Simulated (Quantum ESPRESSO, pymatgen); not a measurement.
# Lattice constants of Ti₂O₃: measured and computed

Ti₂O₃, trigonal, space group R3̄c (No. 167), a = 5.126 Å and c = 13.878 Å, as measured (Materials Research Bulletin 11, 1355 (1976)). The cell and the atoms were relaxed at zero pressure with three functionals in Quantum ESPRESSO.

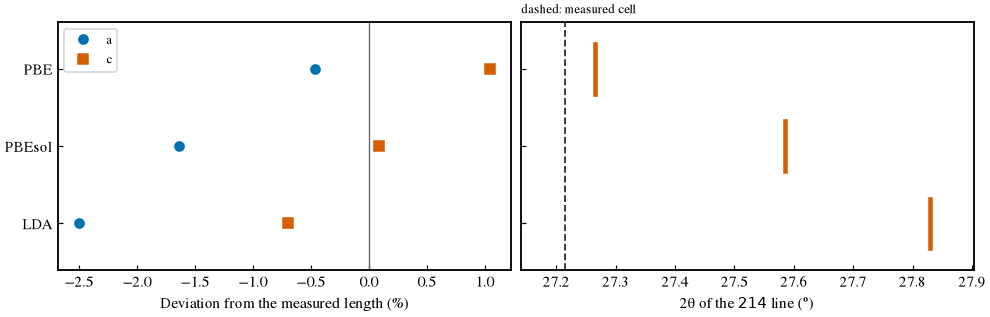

The volume deviates by −5.6 % with LDA, the smallest cell, to +0.1 % with PBE, the largest. LDA, PBEsol and PBE follow in their usual order: LDA binds most strongly, PBE least. Measured against experiment, every functional gives a larger c/a, by 1.5 % or more. That can be an error that they share or lie with the measured cell, its temperature for one. In a powder pattern that matters: with Mo Kα radiation (0.7107 Å) the (214) line stands at 27.21° for the measured cell and between 27.26° and 27.83° for the computed ones. The computed cells leave out thermal expansion and zero-point motion, which usually make a real cell slightly larger; the temperature of the measurement isn't recorded.

| functional | a (Å) | c (Å) | volume (%) |
| --- | --- | --- | --- |
| measured | 5.126 | 13.878 |  |
| LDA | 4.998 | 13.782 | −5.6 |
| PBEsol | 5.042 | 13.890 | −3.2 |
| PBE | 5.102 | 14.024 | +0.1 |

What the underlying runs cost (Ti2O3), on shared hosts:

| program | run | level | atoms | k-mesh | cutoff | hardware | wall time |
| --- | --- | --- | --- | --- | --- | --- | --- |
| pymatgen | X-ray powder pattern | – | – | – | – | 4 threads of Intel Xeon Platinum 8488C (Sapphire Rapids) | 1.5 s |
| Quantum ESPRESSO's pw.x | cell relaxation | PBE | 10 | 6×6×6 | 544.2 eV | 4 MPI ranks of Intel Xeon Platinum 8488C (Sapphire Rapids) | 3.2 min |
| Quantum ESPRESSO's pw.x | cell relaxation | LDA | 10 | 6×6×6 | 544.2 eV | 4 MPI ranks of Intel Xeon Platinum 8488C (Sapphire Rapids) | 4.1 min |
| Quantum ESPRESSO's pw.x | cell relaxation | PBEsol | 10 | 6×6×6 | 544.2 eV | 4 MPI ranks of Intel Xeon Platinum 8488C (Sapphire Rapids) | 4.4 min |

[This study's Quantum ESPRESSO runs used version 7.5.]
